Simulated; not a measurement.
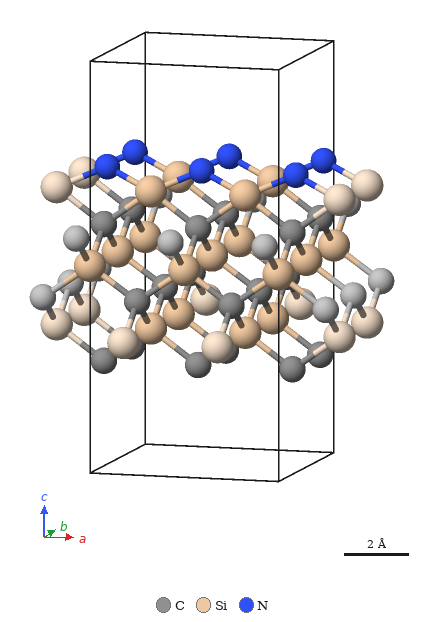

Fig. 1: The structure (ball-and-stick view of the 2 × 2 repeat of the cell, with the vacuum cut short, seen slightly off an axis; neighbours outside the cell are drawn fainter). An atom can appear more than once, as a periodic image.

Si$_{3}$C$_{3}$N: single-point calculation (part 1 of 3)

The run: single-point calculation of Si$_{3}$C$_{3}$N (slab, 7 atoms in the cell). Method and program: DFT, PBE, plane waves, PAW, PAW set soft_1, spin-polarised.

The structure derives from an entry of the Crystallography Open Database. Figures and captions count atoms from 1; the log counts them from 0 in places.

### Output
```
Engine: dft, x86_64-unknown-linux-gnu
Pseudopotentials: kind: paw
Pseudopotential: C, paw, valence charge 4, recommended cutoff 420 eV (normal), [file]
Pseudopotential: Si, paw, valence charge 4, recommended cutoff 420 eV (normal), [file]
Pseudopotential: N, paw, valence charge 5, recommended cutoff 420 eV (normal), [file]
Functional definition: PBE
  parameter kappa = 0.804
  parameter beta = 0.06672455060314922
  exchange = pbe_x(kappa = kappa, mu = beta*pi^2/3)
  correlation = pbe_c(beta = beta)
Crystal: 7 atoms, lattice volume = 201.097 Å³
Basis set: ecut = 420 eV, 3975 PW (Γ), exchange–correlation on 48×48×288 points (8 copies of the dense FFT grid, shifted against one another)
Bands: 23, of which v1, the nominal top of the filled ones, is band 15 counted from 1 (14 counted from 0)
Symmetry: 2 space group operations
k-points: 25 of 81 (time reversal used)
Non-local potential: C, projectors of the file, l = 0: 2, l = 1: 2, l = 2: 1
Non-local potential: Si, projectors of the file, l = 0: 2, l = 1: 2, l = 2: 1
Non-local potential: N, projectors of the file, l = 0: 2, l = 1: 2, l = 2: 1
PAW form: soft (Blöchl's): semilocal exchange-correlation on the pseudo side does not see the compensation charge
PAW one-centre angular grid: C, 110 points (default); XC on 64 Gauss nodes
PAW one-centre angular grid: Si, 110 points (default); XC on 64 Gauss nodes
PAW one-centre angular grid: N, 110 points (default); XC on 64 Gauss nodes
Initial density: superposition of atomic densities (chi_scale 0.3, normalization cell, long waves kept whole (reshape's long-wave potential 8.81 eV rms))
Starting moments: Σ|m| = 3 μB on 1 of 7 sites
Initial wavefunctions: pseudopotential atomic-orbital guess
Functional: x = pbe(κ = 0.804, μ = 0.2195149727645171), c = pbe(β = 0.06672455060314922)
```

The run behind this (7 atoms in its input) took 59 s of wall time on one thread of Intel Xeon Platinum 8488C (Sapphire Rapids), with a peak memory of 0.53 GiB. The command was `dft run input.yaml --threads 1 --pin off --max-ram 3072MiB --backend cpu --events-out ev --progress --plain --runs-dir out`. The host was shared, and the program was a development build.
